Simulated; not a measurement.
## Fe3Co: geometry relaxation (part 1 of 3)

- system: Fe3Co (P4/mmm, 4 atoms in the cell)
- method: DFT LDA, scalar-relativistic, plane waves, PAW, spin-polarised

The structure derives from a Materials Project entry. Figures and captions count atoms from 1; the log counts them from 0 in places.

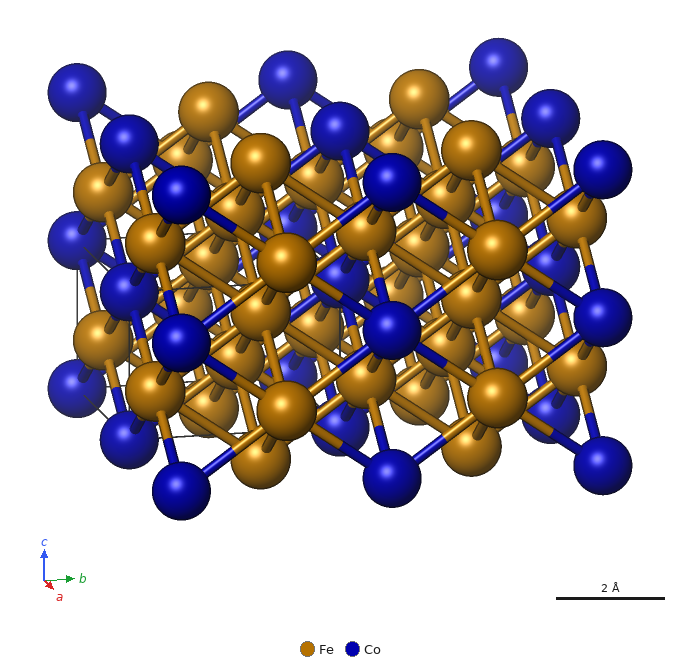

*The starting structure (ball-and-stick view of the cell of the calculation, repeated 2 × 2 × 2, seen slightly off an axis). An atom can appear more than once, as a periodic image.*

Key numbers

```tsv
quantity	value
outcome	converged
space group (tolerance 0.01 Å)	P4/mmm (123)
electrons treated	65
free energy	−18322.5412 eV
Fermi energy	19.861 eV
gap on the k-point mesh	none (metallic)
net moment of the cell	8.62 μB
integrated absolute moment	8.87 μB
pressure	−0.12 GPa
final volume	42.19 Å³
largest force (length of the vector) at the end	under 0.001 eV/Å
final cell	a = 3.913 Å, b = 3.913 Å, c = 2.755 Å, α = 90.00°, β = 90.00°, γ = 90.00°
hardware	2 threads of Intel Xeon @ 2.50GHz (Skylake/Cascade Lake), 189 GiB of memory available, shared host
wall time	2 min (CPU time 3.6 min)
peak memory	0.52 GiB
```

Input
```yaml
crystal:
  lattice:
    - [4.023579445, 0.0, 0.0]
    - [0.0, 4.023579445, 0.0]
    - [0.0, 0.0, 2.82770517]
  atoms:
    - { symbol: Fe, position: [0.5, 0.5, 0.0], spin: 2.42 }
    - { symbol: Fe, position: [0.5, 0.0, 0.5], spin: 2.75 }
    - { symbol: Fe, position: [0.0, 0.5, 0.5], spin: 2.75 }
    - { symbol: Co, position: [0.0, 0.0, 0.0], spin: 1.94 }
basis:
  ecutwfc: 420
kpoints:
  mp_grid: { grid: [6, 6, 8] }
hamiltonian:
  xc: lda
scf:
  occupations: { method: gaussian, width: 0.1 }
output:
  forces: true
  stress: true
  eigenvalues: true
  populations: true
magnetization:
  spin_polarized: true
relax:
  adjacent_minimum: "off"
  f_tol: 0.05
  max_steps: 80
  cell: { stress_tol: 0.5 }
```

Launched with:
```bash
dft run input.yaml --threads 2 --pin off --max-ram 6144MiB --backend cpu --events-out ev --progress --plain --runs-dir out
```

Output
```
Engine: dft, x86_64-unknown-linux-gnu
Pseudopotentials: kind: paw
Pseudopotential: Fe, paw, valence charge 16, recommended cutoff 420 eV (normal), Fe.paw
Pseudopotential: Co, paw, valence charge 17, recommended cutoff 420 eV (normal), Co.paw
Functional definition: SPW92
  exchange = slater_x
  correlation = pw_c
Crystal: 4 atoms, lattice volume = 45.778 Å³
Basis set: ecut = 420 eV, 913 PW (Γ)
Bands: 45, of which v1, the nominal top of the filled ones, is band 33 counted from 1 (32 counted from 0)
Symmetry: 16 space group operations
Space group: P4/mmm (ITA 123), of the structure as read, at distance tolerance 3.6e-5 Å
Magnetic group: BNS 123.339 (UNI 999), of the structure as read, at distance tolerance 3.6e-5 Å
k-points: 50 of 288
Non-local potential: Fe, projectors of the file, l = 0: 3, l = 1: 2, l = 2: 3, l = 3: 1
Non-local potential: Co, projectors of the file, l = 0: 3, l = 1: 2, l = 2: 3, l = 3: 1
PAW form: soft (Blöchl's): semilocal exchange-correlation on the pseudo side does not see the compensation charge
PAW frozen core: Fe, regenerated for the run's functional, and the local potential with it (the file was generated under x = pbe(κ = 0.804, μ = 0.2195149727645171), c = pbe(β = 0.06672455060314922))
PAW frozen core: Co, regenerated for the run's functional, and the local potential with it (the file was generated under x = pbe(κ = 0.804, μ = 0.2195149727645171), c = pbe(β = 0.06672455060314922))
PAW one-centre angular grid: Fe, 590 points (default); XC on 64 Gauss nodes
PAW one-centre angular grid: Co, 590 points (default); XC on 64 Gauss nodes
Initial density: superposition of atomic densities (chi_scale 0.1, normalization cell)
Starting moments: Σ|m| = 9.86 μB on 4 of 4 sites
Initial wavefunctions: pseudopotential atomic-orbital guess
Functional: x = slater, c = lda
SCF iter   1: F=—  HF=-18322.245898 eV  |F-HF|=—  |Δ(HF+E_count)|=         —  Δρ=9.11e-2 (↑5.56e-2 ↓9.11e-2)  dr2=5.58e0  dr2_m=3.28e-1  M=9.097 μB ∫|m|=9.199 μB  β_m=0.30  ethr=3.10e-3  ⟨swp⟩=5.5  Hψ=14197  notcnv=0  defer=36
Mixer restart at iter 1: flushing history
preconditioner: auto → Kerker (q_TF=auto, 2.892 Å⁻¹)  [metal: Δε(μ)=0.013 eV  Ē_g=7.915 eV  σ=0.100 eV  W_gap=0.07  n_scr=18 (ndim 8)  ℏωp=31.5 eV  f_vac=0.000  D(μ)=3.03/eV (n_scr^D=30)]
spin=Collinear: Kerker preconditioning applied to the charge; magnetization (m = ρ↑ − ρ↓) channel mixes plain (no charge-response kernel on spin).
SCF iter   2: F=—  HF=-18320.365402 eV  |F-HF|=—  |Δ(HF+E_count)|=    1.88e0  Δρ=4.63e-2 (↑1.23e-2 ↓4.63e-2)  dr2=6.43e-1  dr2_m=2.73e-1  M=9.251 μB ∫|m|=9.394 μB  β_m=0.38  ethr=3.10e-3  ⟨swp⟩=2.4  Hψ=7680  notcnv=0  defer=365
SCF iter   3: F=—  HF=-18321.229362 eV  |F-HF|=—  |Δ(HF+E_count)|=   8.64e-1  Δρ=1.81e-2 (↑1.81e-2 ↓1.64e-2)  dr2=2.46e-2  dr2_m=1.09e-1  M=9.272 μB ∫|m|=9.474 μB  β_m=0.60  ethr=9.90e-4  ⟨swp⟩=2.1  Hψ=5955  notcnv=0  defer=365
SCF iter   4: F=—  HF=-18322.190485 eV  |F-HF|=—  |Δ(HF+E_count)|=         —  Δρ=1.46e-2 (↑1.37e-2 ↓1.46e-2)  dr2=1.68e-1  dr2_m=2.15e-2  M=9.189 μB ∫|m|=9.473 μB  β_m=0.60  ethr=3.78e-5  ⟨swp⟩=2.3  Hψ=8933  notcnv=0  defer=371
Mixer restart at iter 4: flushing history
SCF iter   5: F=—  HF=-18322.327202 eV  |F-HF|=—  |Δ(HF+E_count)|=   1.37e-1  Δρ=7.76e-3 (↑7.76e-3 ↓4.00e-3)  dr2=2.72e-2  dr2_m=2.99e-3  M=9.136 μB ∫|m|=9.442 μB  β_m=0.58  ethr=3.78e-5  ⟨swp⟩=2.2  Hψ=9056  notcnv=0  defer=369
SCF iter   6: F=—  HF=-18322.334278 eV  |F-HF|=—  |Δ(HF+E_count)|=   7.08e-3  Δρ=5.95e-3 (↑3.46e-3 ↓5.95e-3)  dr2=2.78e-2  dr2_m=1.72e-3  M=9.107 μB ∫|m|=9.425 μB  β_m=0.63  ethr=3.78e-5  ⟨swp⟩=2.0  Hψ=9016  notcnv=0  defer=376
SCF iter   7: F=—  HF=-18322.343319 eV  |F-HF|=—  |Δ(HF+E_count)|=   9.04e-3  Δρ=1.43e-3 (↑1.15e-3 ↓1.43e-3)  dr2=2.07e-3  dr2_m=9.33e-5  M=9.085 μB ∫|m|=9.416 μB  β_m=0.69  ethr=3.78e-5  ⟨swp⟩=2.0  Hψ=6644  notcnv=0  defer=374
SCF iter   8: F=—  HF=-18322.343477 eV  |F-HF|=—  |Δ(HF+E_count)|=   1.57e-4  Δρ=1.76e-3 (↑1.76e-3 ↓1.51e-3)  dr2=1.59e-3  dr2_m=3.10e-4  M=9.072 μB ∫|m|=9.403 μB  β_m=0.69  ethr=3.19e-6  ⟨swp⟩=2.1  Hψ=6962  notcnv=0  defer=377
SCF iter   9: F=—  HF=-18322.343334 eV  |F-HF|=—  |Δ(HF+E_count)|=   1.43e-4  Δρ=4.55e-4 (↑4.55e-4 ↓4.53e-4)  dr2=2.64e-4  dr2_m=2.00e-5  M=9.082 μB ∫|m|=9.412 μB  β_m=0.78  ethr=2.44e-6  ⟨swp⟩=2.0  Hψ=7796  notcnv=0  defer=376
SCF iter  10: F=—  HF=-18322.343413 eV  |F-HF|=—  |Δ(HF+E_count)|=   7.88e-5  Δρ=2.11e-4 (↑2.07e-4 ↓2.11e-4)  dr2=4.24e-5  dr2_m=4.18e-6  M=9.079 μB ∫|m|=9.409 μB  β_m=0.81  ethr=4.07e-7  ⟨swp⟩=2.0  Hψ=5890  notcnv=0  defer=377
SCF iter  11: F=—  HF=-18322.343418 eV  |F-HF|=—  |Δ(HF+E_count)|=   5.78e-6  Δρ=1.53e-4 (↑1.53e-4 ↓1.36e-4)  dr2=1.85e-5  dr2_m=1.94e-6  M=9.077 μB ∫|m|=9.408 μB  β_m=0.68  ethr=6.53e-8  ⟨swp⟩=2.0  Hψ=6477  notcnv=0  defer=377
SCF iter  12: F=—  HF=-18322.343418 eV  |F-HF|=—  |Δ(HF+E_count)|=   3.02e-7  Δρ=7.75e-5 (↑4.33e-5 ↓7.75e-5)  dr2=3.68e-6  dr2_m=3.16e-7  M=9.077 μB ∫|m|=9.408 μB  β_m=0.84  ethr=2.85e-8  ⟨swp⟩=2.1  Hψ=6079  notcnv=0  defer=377
SCF iter  13: F=—  HF=-18322.343419 eV  |F-HF|=—  |Δ(HF+E_count)|=   4.28e-7  Δρ=1.57e-5 (↑1.57e-5 ↓1.02e-5)  dr2=1.53e-7  dr2_m=3.10e-8  M=9.078 μB ∫|m|=9.408 μB  β_m=0.92  ethr=5.65e-9  ⟨swp⟩=2.1  Hψ=6082  notcnv=0  defer=377
SCF iter  14: F=—  HF=-18322.343419 eV  |F-HF|=—  |Δ(HF+E_count)|=   9.74e-8  Δρ=5.09e-6 (↑5.09e-6 ↓3.28e-6)  dr2=1.64e-8  dr2_m=1.73e-9  M=9.078 μB ∫|m|=9.408 μB  β_m=0.92  ethr=2.36e-10  ⟨swp⟩=2.0  Hψ=6143  notcnv=0  defer=377
SCF iter  15: F=—  HF=-18322.343419 eV  |F-HF|=—  |Δ(HF+E_count)|=   2.73e-9  Δρ=1.36e-5 (↑5.15e-6 ↓1.36e-5)  dr2=1.34e-7  dr2_m=8.42e-9  M=9.078 μB ∫|m|=9.408 μB  β_m=0.74  ethr=2.52e-11  ⟨swp⟩=2.0  Hψ=7692  notcnv=0  defer=377
SCF iter  16: F=-18322.343419 eV  HF=-18322.343419 eV  |F-HF|=1.27e-9  |Δ(HF+E_count)|=   7.00e-9  Δρ=1.23e-6 (↑6.75e-7 ↓1.23e-6)  dr2=1.41e-9  dr2_m=5.64e-11  M=9.078 μB ∫|m|=9.408 μB  ethr=2.52e-11  ⟨swp⟩=6.9  Hψ=17913  notcnv=0
SCF 1 converged in 16 iterations: F = -18322.343419 eV  dr2 = 1.41e-9
  greatest PAW one-centre occupation: 1.003 electrons in one spin orbital (limit 2), on the Fe atom at site 1 (counted from 0), in its partial waves of l = 1
relax step   1: F+E_penalty+E_count = -18322.34341861 eV  Δ(F+E_penalty+E_count) = +0.000e0 eV  max|allowed force component| = 5.921e-29 eV/Å  Δτ_max = 0.0000 Å  P = -16.001 GPa  Ω = 45.778 Å³  (16 SCF iters, dr2 threshold 1.00e-7 eV, accepted)
Crystal: 4 atoms, lattice volume = 43.526 Å³
Basis set: ecut = 420 eV, 865 PW (Γ)
Initial density: handed on by an earlier stage of this run
Starting moments: Σ|m| = 9.86 μB on 4 of 4 sites; this step starts from the density that it was given
Initial wavefunctions: those handed on with the density
iter 1 solved again at ethr=1.41e-4 eV; its pass at ethr=3.10e-3 eV (dr2=9.18e-2 eV) is discarded
SCF iter   1: F=—  HF=-18322.546752 eV  |F-HF|=—  |Δ(HF+E_count)|=         —  Δρ=2.15e-2 (↑2.15e-2 ↓8.04e-3)  dr2=9.47e-2  dr2_m=7.19e-2  M=8.743 μB ∫|m|=9.003 μB  β_m=0.30  ethr=1.41e-4  ⟨swp⟩=1.3  Hψ=19063  notcnv=0
preconditioner: auto → Kerker (q_TF=auto, 2.917 Å⁻¹)  [metal: Δε(μ)=0.005 eV  Ē_g=8.387 eV  σ=0.100 eV  W_gap=0.03  n_scr=18 (ndim 8)  ℏωp=32.3 eV  f_vac=0.000  D(μ)=2.85/eV (n_scr^D=30)]
spin=Collinear: Kerker preconditioning applied to the charge; magnetization (m = ρ↑ − ρ↓) channel mixes plain (no charge-response kernel on spin).
SCF iter   2: F=—  HF=-18322.506615 eV  |F-HF|=—  |Δ(HF+E_count)|=   4.01e-2  Δρ=9.69e-3 (↑9.69e-3 ↓5.75e-3)  dr2=1.05e-2  dr2_m=2.23e-2  M=8.775 μB ∫|m|=9.045 μB  β_m=0.42  ethr=1.41e-4  ⟨swp⟩=2.1  Hψ=6911  notcnv=0
SCF iter   3: F=—  HF=-18322.506422 eV  |F-HF|=—  |Δ(HF+E_count)|=   1.93e-4  Δρ=3.06e-3 (↑2.75e-3 ↓3.06e-3)  dr2=3.39e-4  dr2_m=3.18e-3  M=8.776 μB ∫|m|=9.054 μB  β_m=0.58  ethr=1.62e-5  ⟨swp⟩=1.6  Hψ=4855  notcnv=0
SCF iter   4: F=—  HF=-18322.511726 eV  |F-HF|=—  |Δ(HF+E_count)|=   5.30e-3  Δρ=1.41e-3 (↑8.80e-4 ↓1.41e-3)  dr2=1.33e-3  dr2_m=4.95e-5  M=8.768 μB ∫|m|=9.051 μB  β_m=0.79  ethr=5.21e-7  ⟨swp⟩=2.0  Hψ=8315  notcnv=0
SCF iter   5: F=—  HF=-18322.512103 eV  |F-HF|=—  |Δ(HF+E_count)|=   3.78e-4  Δρ=1.09e-3 (↑1.09e-3 ↓8.57e-4)  dr2=1.01e-3  dr2_m=1.40e-5  M=8.766 μB ∫|m|=9.049 μB  β_m=0.65  ethr=5.21e-7  ⟨swp⟩=2.0  Hψ=7794  notcnv=0
SCF iter   6: F=—  HF=-18322.511909 eV  |F-HF|=—  |Δ(HF+E_count)|=   1.95e-4  Δρ=3.46e-4 (↑3.46e-4 ↓1.29e-4)  dr2=3.05e-5  dr2_m=9.57e-6  M=8.761 μB ∫|m|=9.043 μB  β_m=0.82  ethr=5.21e-7  ⟨swp⟩=2.0  Hψ=7361  notcnv=0
SCF iter   7: F=—  HF=-18322.511926 eV  |F-HF|=—  |Δ(HF+E_count)|=   1.69e-5  Δρ=1.50e-4 (↑1.50e-4 ↓8.94e-5)  dr2=1.23e-5  dr2_m=1.20e-6  M=8.762 μB ∫|m|=9.044 μB  β_m=0.64  ethr=4.69e-8  ⟨swp⟩=2.0  Hψ=7765  notcnv=0
SCF iter   8: F=—  HF=-18322.511924 eV  |F-HF|=—  |Δ(HF+E_count)|=   1.62e-6  Δρ=3.76e-5 (↑2.57e-5 ↓3.76e-5)  dr2=1.30e-6  dr2_m=1.24e-7  M=8.762 μB ∫|m|=9.044 μB  β_m=0.67  ethr=1.90e-8  ⟨swp⟩=2.0  Hψ=6031  notcnv=0
SCF iter   9: F=—  HF=-18322.511924 eV  |F-HF|=—  |Δ(HF+E_count)|=   3.29e-9  Δρ=2.42e-5 (↑2.42e-5 ↓1.39e-5)  dr2=5.97e-7  dr2_m=2.91e-8  M=8.762 μB ∫|m|=9.044 μB  β_m=0.79  ethr=2.00e-9  ⟨swp⟩=1.7  Hψ=5429  notcnv=0
SCF iter  10: F=—  HF=-18322.511924 eV  |F-HF|=—  |Δ(HF+E_count)|=   9.08e-9  Δρ=1.21e-5 (↑3.59e-6 ↓1.21e-5)  dr2=7.34e-8  dr2_m=1.05e-8  M=8.761 μB ∫|m|=9.044 μB  β_m=0.90  ethr=9.18e-10  ⟨swp⟩=2.0  Hψ=5170  notcnv=0
SCF iter  11: F=-18322.511924 eV  HF=-18322.511924 eV  |F-HF|=3.62e-8  |Δ(HF+E_count)|=   1.67e-8  Δρ=7.54e-6 (↑4.77e-6 ↓7.54e-6)  dr2=3.80e-8  dr2_m=5.24e-9  M=8.761 μB ∫|m|=9.044 μB  ethr=1.13e-10  ⟨swp⟩=2.0  Hψ=12971  notcnv=0
SCF 2 converged in 11 iterations: F = -18322.511924 eV  dr2 = 3.80e-8
  greatest PAW one-centre occupation: 1.003 electrons in one spin orbital (limit 2), on the Fe atom at site 2 (counted from 0), in its partial waves of l = 1
relax step   2: F+E_penalty+E_count = -18322.51192395 eV  Δ(F+E_penalty+E_count) = -1.685e-1 eV  max|allowed force component| = 1.026e-29 eV/Å  Δτ_max = 0.0000 Å  P = -7.056 GPa  Ω = 43.526 Å³  energy of the carried Pulay correction = +2.899e-3 eV  (11 SCF iters, dr2 threshold 4.00e-7 eV, accepted)
Crystal: 4 atoms, lattice volume = 41.895 Å³
Basis set: ecut = 420 eV, 825 PW (Γ)
iter 1 solved again at ethr=1.07e-4 eV; its pass at ethr=3.10e-3 eV (dr2=6.96e-2 eV) is discarded
SCF iter   1: F=—  HF=-18322.557340 eV  |F-HF|=—  |Δ(HF+E_count)|=         —  Δρ=1.59e-2 (↑1.59e-2 ↓4.83e-3)  dr2=7.15e-2  dr2_m=2.87e-2  M=8.568 μB ∫|m|=8.793 μB  β_m=0.30  ethr=1.07e-4  ⟨swp⟩=1.5  Hψ=18975  notcnv=0
preconditioner: auto → Kerker (q_TF=auto, 2.936 Å⁻¹)  [metal: Δε(μ)=0.011 eV  Ē_g=8.659 eV  σ=0.100 eV  W_gap=0.06  n_scr=18 (ndim 8)  ℏωp=33.0 eV  f_vac=0.000  D(μ)=2.96/eV (n_scr^D=30)]
spin=Collinear: Kerker preconditioning applied to the charge; magnetization (m = ρ↑ − ρ↓) channel mixes plain (no charge-response kernel on spin).
SCF iter   2: F=—  HF=-18322.529835 eV  |F-HF|=—  |Δ(HF+E_count)|=   2.75e-2  Δρ=7.23e-3 (↑7.23e-3 ↓2.88e-3)  dr2=1.28e-2  dr2_m=7.90e-3  M=8.597 μB ∫|m|=8.827 μB  β_m=0.41  ethr=1.07e-4  ⟨swp⟩=2.1  Hψ=6865  notcnv=0
SCF iter   3: F=—  HF=-18322.530179 eV  |F-HF|=—  |Δ(HF+E_count)|=   3.43e-4  Δρ=1.67e-3 (↑1.33e-3 ↓1.67e-3)  dr2=3.41e-4  dr2_m=5.75e-4  M=8.608 μB ∫|m|=8.843 μB  β_m=0.58  ethr=1.97e-5  ⟨swp⟩=2.1  Hψ=5280  notcnv=0
SCF iter   4: F=—  HF=-18322.538750 eV  |F-HF|=—  |Δ(HF+E_count)|=   8.57e-3  Δρ=1.22e-3 (↑8.97e-4 ↓1.22e-3)  dr2=1.02e-3  dr2_m=3.03e-5  M=8.602 μB ∫|m|=8.842 μB  β_m=0.79  ethr=5.25e-7  ⟨swp⟩=2.0  Hψ=8327  notcnv=0
SCF iter   5: F=—  HF=-18322.542644 eV  |F-HF|=—  |Δ(HF+E_count)|=   3.89e-3  Δρ=8.80e-4 (↑8.80e-4 ↓4.23e-4)  dr2=3.17e-4  dr2_m=5.23e-5  M=8.592 μB ∫|m|=8.836 μB  β_m=0.71  ethr=5.25e-7  ⟨swp⟩=2.0  Hψ=7848  notcnv=0
SCF iter   6: F=—  HF=-18322.542844 eV  |F-HF|=—  |Δ(HF+E_count)|=   1.99e-4  Δρ=3.63e-4 (↑3.63e-4 ↓2.36e-4)  dr2=2.18e-5  dr2_m=2.14e-5  M=8.587 μB ∫|m|=8.832 μB  β_m=0.86  ethr=4.87e-7  ⟨swp⟩=2.0  Hψ=7356  notcnv=0
SCF iter   7: F=—  HF=-18322.542879 eV  |F-HF|=—  |Δ(HF+E_count)|=   3.55e-5  Δρ=1.09e-4 (↑1.00e-4 ↓1.09e-4)  dr2=1.07e-5  dr2_m=1.42e-6  M=8.587 μB ∫|m|=8.832 μB  β_m=0.93  ethr=3.36e-8  ⟨swp⟩=2.0  Hψ=7754  notcnv=0
SCF iter   8: F=—  HF=-18322.542896 eV  |F-HF|=—  |Δ(HF+E_count)|=   1.69e-5  Δρ=9.47e-5 (↑9.47e-5 ↓3.70e-5)  dr2=3.53e-6  dr2_m=6.21e-7  M=8.586 μB ∫|m|=8.831 μB  β_m=0.72  ethr=1.65e-8  ⟨swp⟩=2.0  Hψ=7464  notcnv=0
SCF iter   9: F=—  HF=-18322.542895 eV  |F-HF|=—  |Δ(HF+E_count)|=   9.14e-7  Δρ=1.93e-5 (↑1.93e-5 ↓1.08e-5)  dr2=1.73e-7  dr2_m=3.56e-8  M=8.586 μB ∫|m|=8.831 μB  β_m=0.86  ethr=5.44e-9  ⟨swp⟩=2.0  Hψ=6956  notcnv=0
SCF iter  10: F=—  HF=-18322.542895 eV  |F-HF|=—  |Δ(HF+E_count)|=   4.97e-8  Δρ=1.32e-5 (↑7.68e-6 ↓1.32e-5)  dr2=1.03e-7  dr2_m=5.64e-9  M=8.586 μB ∫|m|=8.831 μB  β_m=0.93  ethr=2.66e-10  ⟨swp⟩=2.0  Hψ=7767  notcnv=0
SCF iter  11: F=—  HF=-18322.542895 eV  |F-HF|=—  |Δ(HF+E_count)|=   7.98e-8  Δρ=6.97e-6 (↑5.51e-6 ↓6.97e-6)  dr2=4.20e-8  dr2_m=4.12e-9  M=8.586 μB ∫|m|=8.831 μB  β_m=0.96  ethr=1.59e-10  ⟨swp⟩=2.1  Hψ=6010  notcnv=0
SCF iter  12: F=—  HF=-18322.542895 eV  |F-HF|=—  |Δ(HF+E_count)|=   2.57e-8  Δρ=4.12e-6 (↑4.12e-6 ↓3.68e-6)  dr2=1.38e-8  dr2_m=1.49e-9  M=8.586 μB ∫|m|=8.831 μB  β_m=0.82  ethr=6.46e-11  ⟨swp⟩=2.0  Hψ=6809  notcnv=0
SCF iter  13: F=-18322.542895 eV  HF=-18322.542895 eV  |F-HF|=1.65e-7  |Δ(HF+E_count)|=   1.25e-8  Δρ=1.52e-5 (↑6.33e-6 ↓1.52e-5)  dr2=1.79e-7  dr2_m=1.20e-8  M=8.586 μB ∫|m|=8.831 μB  ethr=2.13e-11  ⟨swp⟩=1.4  Hψ=12838  notcnv=0
SCF 3 converged in 13 iterations: F = -18322.542895 eV  dr2 = 1.79e-7
relax step   3: F+E_penalty+E_count = -18322.54289513 eV  Δ(F+E_penalty+E_count) = -3.097e-2 eV  max|allowed force component| = 2.998e-29 eV/Å  Δτ_max = 0.0000 Å  P = +1.773 GPa  Ω = 41.895 Å³  energy of the carried Pulay correction = +5.092e-3 eV  (13 SCF iters, dr2 threshold 4.00e-7 eV, accepted)
Crystal: 4 atoms, lattice volume = 42.193 Å³
iter 1 solved again at ethr=3.89e-6 eV; its pass at ethr=3.10e-3 eV (dr2=2.53e-3 eV) is discarded
```
